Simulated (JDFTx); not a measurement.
YZn

```
CELL_PARAMETERS angstrom
3.58358 0.00000 0.00000
0.00000 3.58358 0.00000
0.00000 0.00000 3.58358
ATOMIC_POSITIONS crystal
Y 0.00000 0.00000 0.00000
Zn 0.50000 0.50000 0.50000
```

Space group Pm-3m.

These are results of JDFTx 1.7.0 (patched build), Kohn-Sham DFT of a periodic cell, PBE, PseudoDojo-SR-PBE-0.5-standard, not measurements.

**What will maps of the electron localisation function show?**

Y–Zn (3.10 Å): the ELF is about 0.20 at the midpoint: no shared electron pair shows on this line.

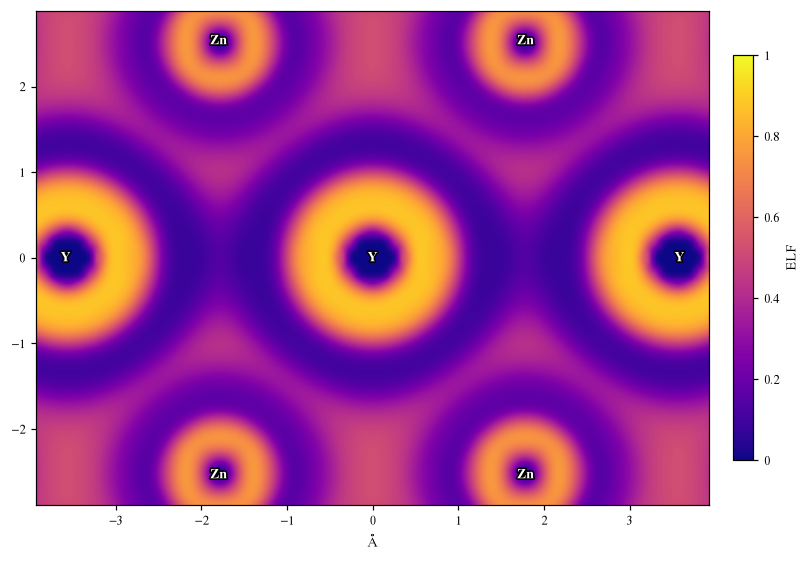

Computed electron localisation function on the (11̄0) plane of the conventional cell. 

Core electrons are replaced by pseudopotentials, and the valence fields are smoothed inside the atomic spheres.

The PBE equation of state behind this (2 atoms in its input) took 1.9 min of wall time on one thread of Arm Neoverse V1. Launch command: `jdftx -c 1 -i YZn.in -o YZn.out`. The host was shared with other jobs, which can slow a run.
